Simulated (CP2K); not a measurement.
**C4H5N (pyrrole) at wB97X/def2-SVP**

Aim: the energy change on altering one bond length of C4H5N (pyrrole) at wB97X/def2-SVP, from 2 runs. 

Program for the calculation: CP2K 2026.2.

**Experimental background.**

NIST CCCBDB quotes, for the gas: dipole moment 1.84 D.

The session ends by setting its results against them.

### 1 The system as given

The species is C4H5N (10 atoms), typed as a singlet with charge 0. SMILES: `c1cc[nH]c1`. The coordinates come from a PBE0-D4/def2-TZVP relaxation.

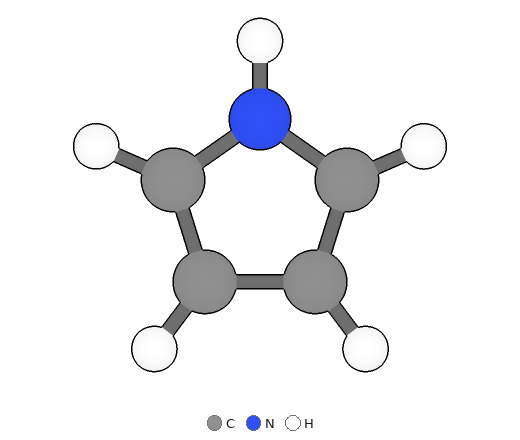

Viewed from a chosen angle; carbon grey, nitrogen blue, hydrogen white.

### 2 A single-point energy at wB97X/def2-SVP

molecule.inp reads:

```
&GLOBAL
  PROJECT_NAME molecule
  RUN_TYPE ENERGY
  PRINT_LEVEL MEDIUM
&END GLOBAL

&FORCE_EVAL
  METHOD QS
  &DFT
    BASIS_SET_FILE_NAME ./def2_svp.basis
    POTENTIAL_FILE_NAME POTENTIAL
    &QS
      METHOD GAPW
      EPS_DEFAULT 1.0E-10
    &END QS
    &MGRID
      CUTOFF 280
      REL_CUTOFF 50
      NGRIDS 4
    &END MGRID
    &POISSON
      PERIODIC NONE
      POISSON_SOLVER MULTIPOLE
    &END POISSON
    &SCF
      SCF_GUESS ATOMIC
      EPS_SCF 1.0E-07
      MAX_SCF 100
      ADDED_MOS 3
      &DIAGONALIZATION
        ALGORITHM STANDARD
      &END DIAGONALIZATION
      &MIXING
        METHOD DIRECT_P_MIXING
        ALPHA 0.4
      &END MIXING
    &END SCF
    &XC
      &XC_FUNCTIONAL
        &HYB_GGA_XC_WB97X
        &END HYB_GGA_XC_WB97X
      &END XC_FUNCTIONAL
      &HF
        FRACTION 1.0
        &SCREENING
          EPS_SCHWARZ 1.0E-10
        &END SCREENING
        &INTERACTION_POTENTIAL
          POTENTIAL_TYPE MIX_CL
          SCALE_COULOMB 0.157706
          SCALE_LONGRANGE 0.842294
          OMEGA 0.3
        &END INTERACTION_POTENTIAL
        &MEMORY
          MAX_MEMORY 1050
        &END MEMORY
      &END HF
    &END XC
    &PRINT
      &MOMENTS
        PERIODIC F
        REFERENCE COM
        MAX_MOMENT 1
      &END MOMENTS
      &MO ON
        ENERGIES T
        OCCUPATION_NUMBERS T
        NDIGITS 6
        &EACH
          QS_SCF 0
        &END EACH
        ADD_LAST NUMERIC
      &END MO
      &LOWDIN ON
      &END LOWDIN
      &HIRSHFELD OFF
      &END HIRSHFELD
    &END PRINT
  &END DFT
  &SUBSYS
    &CELL
      ABC 9.7 10.9 10.6
      PERIODIC NONE
    &END CELL
    &COORD
      C      0.384600     0.594100    -0.956400
      C      0.750200    -0.724400    -0.589800
      C      0.090300    -1.022300     0.574600
      N     -0.655400     0.066100     0.918400
      C     -0.486100     1.056300    -0.003400
      H      0.721300     1.143400    -1.821400
      H      1.421500    -1.381800    -1.119400
      H      0.092400    -1.914300     1.179700
      H     -1.241900     0.129000     1.729700
      H     -0.993800     2.002600     0.090700
    &END COORD
    &TOPOLOGY
      &CENTER_COORDINATES
      &END CENTER_COORDINATES
    &END TOPOLOGY
    &KIND C
      BASIS_SET def2-SVP
      POTENTIAL ALL
      LEBEDEV_GRID 194
      RADIAL_GRID 100
    &END KIND
    &KIND N
      BASIS_SET def2-SVP
      POTENTIAL ALL
      LEBEDEV_GRID 194
      RADIAL_GRID 100
    &END KIND
    &KIND H
      BASIS_SET def2-SVP
      POTENTIAL ALL
      LEBEDEV_GRID 194
      RADIAL_GRID 100
    &END KIND
  &END SUBSYS
&END FORCE_EVAL
```

Command:

```bash
$ OMP_NUM_THREADS=1 cp2k.psmp -i molecule.inp > molecule.out 2>&1
```

Standard output:

```text
CP2K| version string:                                       CP2K version 2026.2
 CP2K| Input file name                                              molecule.inp

 GLOBAL| Basis set file name                                    ./def2_svp.basis
 GLOBAL| Potential file name                                           POTENTIAL
 GLOBAL| Coordinate file name                                      __STD_INPUT__
 GLOBAL| Method name                                                        CP2K
 GLOBAL| Project name                                                   molecule
 GLOBAL| Run type                                                         ENERGY
 GLOBAL| FFT library                                                       FFTW3
 GLOBAL| Diagonalization library                                       ScaLAPACK
 GLOBAL| Global print level                                               MEDIUM
 GLOBAL| Total number of message passing processes                             1
 GLOBAL| Number of threads for this process                                    1
 GLOBAL| CPU model name                          Intel(R) Xeon(R) Platinum 8488C

 CELL| Volume [angstrom^3]:                                          1120.738000
 CELL| Vector a [angstrom]:       9.700     0.000     0.000   |a| =     9.700000
 CELL| Vector b [angstrom]:       0.000    10.900     0.000   |b| =    10.900000
 CELL| Vector c [angstrom]:       0.000     0.000    10.600   |c| =    10.600000
 CELL| Angle (b,c), alpha [degree]:                                    90.000000
 CELL| Angle (a,c), beta  [degree]:                                    90.000000
 CELL| Angle (a,b), gamma [degree]:                                    90.000000
 CELL| Numerically orthorhombic:                                             YES
 CELL| Periodicity                                                          NONE

[... 280 lines left out ...]
                                     Kinetic Energy ::           37.469987068269
[... 4 lines left out ...]
                                     Coulomb Energy ::           17.691900480945
[... 31 lines left out ...]
                                     Kinetic Energy ::           54.018816531563
[... 4 lines left out ...]
                                     Coulomb Energy ::           25.924291486424
[... 28 lines left out ...]
                                     Kinetic Energy ::            0.430549218220
[... 4 lines left out ...]
                                     Coulomb Energy ::            0.290229558343
[... 26 lines left out ...]
  Decoupling Energy:                                               0.0001453076
[... 7 lines left out ...]
  Decoupling Energy:                                               0.0001943457
[... 7 lines left out ...]
  Decoupling Energy:                                               0.0001947238
[... 7 lines left out ...]
  Decoupling Energy:                                               0.0001947093
[... 15 lines left out ...]
  Exchange-correlation energy:                                 -7.14833626697451
[... 47 lines left out ...]
  Dipole moment [Debye]
[... 4 lines left out ...]
 MEMORY| Estimated peak process memory [MiB]                                 737

 -------------------------------------------------------------------------------
 ----                             MULTIGRID INFO                            ----
 -------------------------------------------------------------------------------
 count for grid        1:           3414          cutoff [a.u.]          140.00
 count for grid        2:           1143          cutoff [a.u.]           46.67
 count for grid        3:            447          cutoff [a.u.]           15.56
 count for grid        4:             16          cutoff [a.u.]            5.19
 total gridlevel count  :           5020

 -------------------------------------------------------------------------------
 -                                                                             -
 -                                T I M I N G                                  -
 -                                                                             -
 -------------------------------------------------------------------------------
 SUBROUTINE                       CALLS  ASD         SELF TIME        TOTAL TIME
                                MAXIMUM       AVERAGE  MAXIMUM  AVERAGE  MAXIMUM
 CP2K                                 1  1.0    0.032    0.032   38.407   38.407
 qs_energies                          1  2.0    0.000    0.000   37.962   37.962
 scf_env_do_scf                       1  3.0    0.000    0.000   37.669   37.669
 scf_env_do_scf_inner_loop           15  4.0    0.002    0.002   37.669   37.669
 qs_ks_update_qs_env                 15  5.0    0.000    0.000   34.599   34.599
 rebuild_ks_matrix                   15  6.0    0.000    0.000   34.598   34.598
 qs_ks_build_kohn_sham_matrix        15  7.0    0.005    0.005   34.598   34.598
 qs_vxc_create                       15  8.0    0.001    0.001   13.012   13.012
 xc_vxc_pw_create                    15  9.0    0.199    0.199   13.011   13.011
 fft_wrap_pw1pw2                    275 10.3    0.010    0.010   11.035   11.035
 fft_wrap_pw1pw2_140                182 11.7    0.273    0.273   10.759   10.759
 hfx_ks_matrix                       15  8.0    0.001    0.001    8.492    8.492
 integrate_four_center               15  9.0    0.005    0.005    8.490    8.490
 xc_rho_set_and_dset_create          15 10.0    0.178    0.178    7.937    7.937
 integrate_four_center_main          15 10.0    0.002    0.002    7.226    7.226
 -------------------------------------------------------------------------------

 -------------------------------------------------------------------------------
```

Wall time 40 s (1 thread of Intel Xeon Platinum 8488C (Sapphire Rapids), shared host); peak memory 0.72 GiB.

### 3 The distorted shape

run.inp reads:

```
&GLOBAL
    PROJECT run
    RUN_TYPE ENERGY
    PRINT_LEVEL MEDIUM
&END GLOBAL

&FORCE_EVAL
    METHOD QUICKSTEP
    &DFT
        BASIS_SET_FILE_NAME ./def2_svp.basis
        POTENTIAL_FILE_NAME POTENTIAL
        # Quickstep
        &QS
            METHOD GAPW
            EPS_DEFAULT 1.0E-10
        &END QS
        &MGRID
            CUTOFF 280
            REL_CUTOFF 50
            NGRIDS 4
        &END MGRID
        # cluster boundary conditions
        &POISSON
            PERIODIC NONE
            POISSON_SOLVER MULTIPOLE
        &END POISSON
        &SCF
            SCF_GUESS ATOMIC
            EPS_SCF 1.0E-07
            MAX_SCF 80
            ADDED_MOS 10
            &DIAGONALIZATION
                ALGORITHM STANDARD
            &END DIAGONALIZATION
            &MIXING
                METHOD DIRECT_P_MIXING
                ALPHA 0.4
            &END MIXING
        &END SCF
        &XC
            &XC_FUNCTIONAL
                &HYB_GGA_XC_WB97X
                &END HYB_GGA_XC_WB97X
            &END XC_FUNCTIONAL
            # exact exchange
            &HF
                FRACTION 1.0
                &SCREENING
                    EPS_SCHWARZ 1.0E-10
                &END SCREENING
                &INTERACTION_POTENTIAL
                    POTENTIAL_TYPE MIX_CL
                    SCALE_COULOMB 0.157706
                    SCALE_LONGRANGE 0.842294
                    OMEGA 0.3
                &END INTERACTION_POTENTIAL
                &MEMORY
                    MAX_MEMORY 1050
                &END MEMORY
            &END HF
        &END XC
        # extra output
        &PRINT
            &MOMENTS
                PERIODIC F
                REFERENCE COM
                MAX_MOMENT 1
            &END MOMENTS
            &MO ON
                ENERGIES T
                OCCUPATION_NUMBERS T
                NDIGITS 6
                &EACH
                    QS_SCF 0
                &END EACH
                ADD_LAST NUMERIC
            &END MO
            &LOWDIN ON
            &END LOWDIN
            &HIRSHFELD OFF
            &END HIRSHFELD
        &END PRINT
    &END DFT
    &SUBSYS
        # box in angstrom
        &CELL
            ABC 9.7 10.9 11.6
            PERIODIC NONE
        &END CELL
        &COORD
            UNIT bohr
            C     -0.0367571    -0.1229815     0.1542565
            C      0.6541268    -2.6145854     0.8470301
            C     -0.5929035    -3.1775348     3.0474272
            N     -2.0020722    -1.1207569     3.6971150
            C     -1.6821416     0.7504499     1.9551655
            H      1.3630595     2.1607129    -3.4419472
            H      1.9227000    -3.8568913    -0.1537689
            H     -0.5889350    -4.8631705     4.1909004
            H     -3.1103966    -1.0018931     5.2302498
            H     -2.6415556     2.5386978     2.1329887
        &END COORD
        &TOPOLOGY
            &CENTER_COORDINATES
            &END CENTER_COORDINATES
        &END TOPOLOGY
        &KIND C
            BASIS_SET def2-SVP
            POTENTIAL ALL
            LEBEDEV_GRID 194
            RADIAL_GRID 100
        &END KIND
        &KIND N
            BASIS_SET def2-SVP
            POTENTIAL ALL
            LEBEDEV_GRID 194
            RADIAL_GRID 100
        &END KIND
        &KIND H
            BASIS_SET def2-SVP
            POTENTIAL ALL
            LEBEDEV_GRID 194
            RADIAL_GRID 100
        &END KIND
    &END SUBSYS
&END FORCE_EVAL
```

Command:

```bash
$ OMP_NUM_THREADS=1 cp2k.psmp -i run.inp > run.out 2>&1
```

Standard output:

```text
CP2K| version string:                                       CP2K version 2026.2
 CP2K| Input file name                                                   run.inp

 GLOBAL| Basis set file name                                    ./def2_svp.basis
 GLOBAL| Potential file name                                           POTENTIAL
 GLOBAL| Coordinate file name                                      __STD_INPUT__
 GLOBAL| Method name                                                        CP2K
 GLOBAL| Project name                                                        run
 GLOBAL| Run type                                                         ENERGY
 GLOBAL| FFT library                                                       FFTW3
 GLOBAL| Diagonalization library                                       ScaLAPACK
 GLOBAL| Global print level                                               MEDIUM
 GLOBAL| Total number of message passing processes                             1
 GLOBAL| Number of threads for this process                                    1
 GLOBAL| CPU model name                          Intel(R) Xeon(R) Platinum 8488C

 CELL| Volume [angstrom^3]:                                          1226.468000
 CELL| Vector a [angstrom]:       9.700     0.000     0.000   |a| =     9.700000
 CELL| Vector b [angstrom]:       0.000    10.900     0.000   |b| =    10.900000
 CELL| Vector c [angstrom]:       0.000     0.000    11.600   |c| =    11.600000
 CELL| Angle (b,c), alpha [degree]:                                    90.000000
 CELL| Angle (a,c), beta  [degree]:                                    90.000000
 CELL| Angle (a,b), gamma [degree]:                                    90.000000
 CELL| Numerically orthorhombic:                                             YES
 CELL| Periodicity                                                          NONE

[... 247 lines left out ...]
  Decoupling Energy:                                               0.0000088971
[... 4 lines left out ...]
  Decoupling Energy:                                               0.0001081760
[... 3 lines left out ...]
  Decoupling Energy:                                               0.0002492359
[... 3 lines left out ...]
  Decoupling Energy:                                               0.0003579550
[... 3 lines left out ...]
  Decoupling Energy:                                               0.0003521985
[... 3 lines left out ...]
  Decoupling Energy:                                               0.0003656785
[... 3 lines left out ...]
  Decoupling Energy:                                               0.0003658300
[... 3 lines left out ...]
  Decoupling Energy:                                               0.0003658439
[... 3 lines left out ...]
  Decoupling Energy:                                               0.0003658437
[... 3 lines left out ...]
  Decoupling Energy:                                               0.0003658438
[... 13 lines left out ...]
  Core Hamiltonian energy:                                    -34.27515227510149
[... 1 line left out ...]
  Exchange-correlation energy:                                 -6.98744451097624
[... 5 lines left out ...]
  Total energy:                                              -209.75861656670537
[... 41 lines left out ...]
  Dipole moment [Debye]
[... 4 lines left out ...]
 MEMORY| Estimated peak process memory [MiB]                                 790

 -------------------------------------------------------------------------------
 ----                             MULTIGRID INFO                            ----
 -------------------------------------------------------------------------------
 count for grid        1:           3396          cutoff [a.u.]          140.00
 count for grid        2:           1132          cutoff [a.u.]           46.67
 count for grid        3:            447          cutoff [a.u.]           15.56
 count for grid        4:             16          cutoff [a.u.]            5.19
 total gridlevel count  :           4991

 -------------------------------------------------------------------------------
 -                                                                             -
 -                                T I M I N G                                  -
 -                                                                             -
 -------------------------------------------------------------------------------
 SUBROUTINE                       CALLS  ASD         SELF TIME        TOTAL TIME
                                MAXIMUM       AVERAGE  MAXIMUM  AVERAGE  MAXIMUM
 CP2K                                 1  1.0    0.057    0.057   57.433   57.433
 qs_energies                          1  2.0    0.000    0.000   56.808   56.808
 scf_env_do_scf                       1  3.0    0.000    0.000   56.476   56.476
 scf_env_do_scf_inner_loop           19  4.0    0.004    0.004   56.476   56.476
 qs_ks_update_qs_env                 19  5.0    0.000    0.000   51.404   51.404
 rebuild_ks_matrix                   19  6.0    0.000    0.000   51.402   51.402
 qs_ks_build_kohn_sham_matrix        19  7.0    0.007    0.007   51.401   51.401
 qs_vxc_create                       19  8.0    0.001    0.001   21.239   21.239
 xc_vxc_pw_create                    19  9.0    0.309    0.309   21.238   21.238
 fft_wrap_pw1pw2                    347 10.3    0.013    0.013   18.543   18.543
 fft_wrap_pw1pw2_140                230 11.7    0.394    0.394   18.014   18.014
 xc_rho_set_and_dset_create          19 10.0    0.277    0.277   13.249   13.249
 xc_pw_derive                       114 11.0    0.003    0.003   10.716   10.716
 hfx_ks_matrix                       19  8.0    0.001    0.001   10.540   10.540
 integrate_four_center               19  9.0    0.007    0.007   10.536   10.536
 -------------------------------------------------------------------------------

 -------------------------------------------------------------------------------
```

Run time: 59 s. Hardware: 1 thread of Intel Xeon Platinum 8488C (Sapphire Rapids), shared host; peak memory 0.77 GiB.

### 4 What came out

At wB97X/def2-SVP:

```
                                                         quantity          value
                                        first shape: total energy  -209.96320 Eh
                                       first shape: dipole moment         2.06 D
                                         first shape: HOMO energy       -8.30 eV
                                         first shape: LUMO energy        3.56 eV
                                       first shape: HOMO–LUMO gap       11.86 eV
                                    distorted shape: total energy  -209.75862 Eh
                                   distorted shape: dipole moment         3.29 D
                                     distorted shape: HOMO energy       -8.72 eV
                                     distorted shape: LUMO energy       -0.98 eV
                                   distorted shape: HOMO–LUMO gap        7.74 eV
energy change with the C1–H6 bond stretched from 1.079 to 2.373 Å       5.567 eV
```

In words: One bond (distorted shape) is far stretched, which a spin-restricted single reference describes badly; a broken-symmetry solution may lie lower. With the C1–H6 bond stretched from 1.079 to 2.373 Å the energy rises by 5.57 eV (537 kJ/mol). The first shape isn't relaxed at this level, so the change isn't measured from a minimum. A restricted reference can't describe the breaking bond well at this length. The measured dipole moment is 1.84 D (NIST CCCBDB); the computed value is 0.22 D (12 %) too high.
